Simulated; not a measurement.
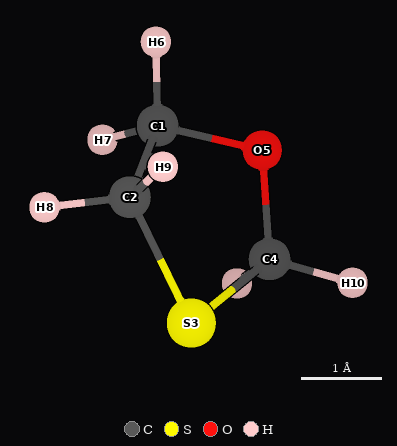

The input geometry (ball-and-stick view, seen at a tilt; atoms are numbered from 1 in the order of the input).

**Single-point calculation of C3H6OS**

C3H6OS, SMILES C1CSCO1, computed with RKS r2SCAN0-D4/def2-TZVPP.

The geometry comes from this level: PBE0-D4/def2-TZVP.

## Input
```yaml
crystal:
  periodic: [false, false, false]
  atoms:
    - {symbol: C, position_ang: [-0.568358, 0.752127, 0.310789]}
    - {symbol: C, position_ang: [-0.088165, -0.395721, 1.184981]}
    - {symbol: S, position_ang: [0.651537, -1.564611, 0.014165]}
    - {symbol: C, position_ang: [0.643156, -0.281956, -1.307532]}
    - {symbol: O, position_ang: [0.398395, 0.943854, -0.695212]}
    - {symbol: H, position_ang: [-0.653704, 1.689452, 0.862578]}
    - {symbol: H, position_ang: [-1.542663, 0.506212, -0.134176]}
    - {symbol: H, position_ang: [-0.912019, -0.871828, 1.717248]}
    - {symbol: H, position_ang: [0.663027, -0.062066, 1.901943]}
    - {symbol: H, position_ang: [1.613691, -0.239864, -1.800916]}
    - {symbol: H, position_ang: [-0.139499, -0.532698, -2.033268]}
basis:
  gaussian: {orbitals: def2-TZVPP}
hamiltonian: {xc: {name: r2SCAN0}, dispersion: d4}
output: {orbitals: {seedname: orbitals}}
```

Machine: 4 threads of Arm Neoverse V1, 23 GiB of memory available, shared host.

Command:
```bash
dft run in.yaml --threads 4 --pin off --events-out ev --progress --plain --max-ram 10444MiB
```

## The program's output
```
Functional definition: r2SCAN0
  name "r2SCAN0"
  cite "Bursch, Neugebauer, Ehlert & Grimme, J. Chem. Phys. 156, 134105 (2022) doi:10.1063/5.0086040"
  cite "Furness, Kaplan, Ning, Perdew & Sun, J. Phys. Chem. Lett. 11, 8208 (2020) doi:10.1021/acs.jpclett.0c02405"
  cite "Furness, Kaplan, Ning, Perdew & Sun, J. Phys. Chem. Lett. 11, 9248 (2020) doi:10.1021/acs.jpclett.0c03077"
  parent r2scan
  parameter a = 0.25
  parameter k0 = 0.174
  parameter k1 = 0.065
  parameter a1 = 4.9479
  exchange = (1 - a)*r2scan_x(k0 = k0, k1 = k1, a1 = a1) + a*exact_x
  correlation = r2scan_c
1360 factors; their error is unknown
mean field evaluation 1: about -16083.3463 eV, gradient 5.0e1 eV
mean field evaluation 2: about -16079.7740 eV, gradient 6.4e1 eV
mean field evaluation 4: about -16088.8505 eV, gradient 3.2e0 eV
mean field evaluation 8: about -16088.8667 eV, gradient 5.0e-2 eV
mean field evaluation 16: about -16088.8626 eV, gradient 8.1e-5 eV
mean field -16088.86260190 eV, -591.2547951972 hartree, gradient 1.7e-5 eV, S^2 0.000000; 0 other end points of the search recorded, 0 dependent functions left out
reference -16088.86261075 eV, -591.2547955224 hartree; 24, 24 occupied and 226, 226 virtual orbitals, 1360 factors
Total energy: -16088.93012268 eV, -591.2572765400 hartree
```

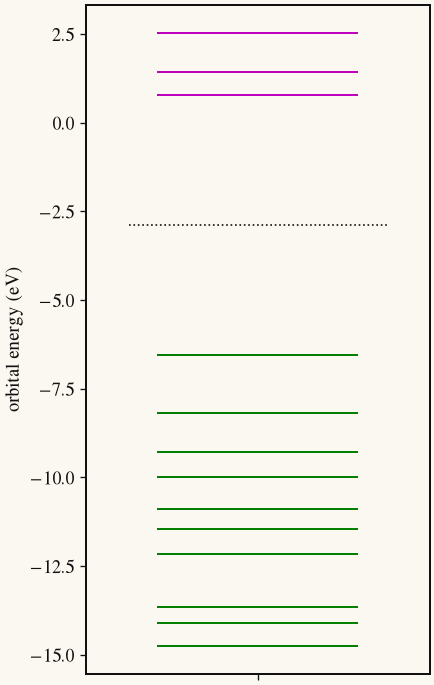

Orbital energies near the frontier; the dotted line parts filled from empty levels, and levels within 0.02 eV of each other stand side by side. Highest filled −6.55 eV, lowest empty 0.79 eV, 7.34 eV apart.

## Results in brief

```tsv
quantity	value
outcome	converged
total energy	−16088.9301 eV
mean-field energy	−16088.8626 eV
dispersion energy	−0.0675 eV
SCF solution under orbital rotations	stable
HOMO	−6.55 eV
LUMO	0.79 eV
wall time	8 s (CPU time 24 s)
peak memory	0.63 GiB
```
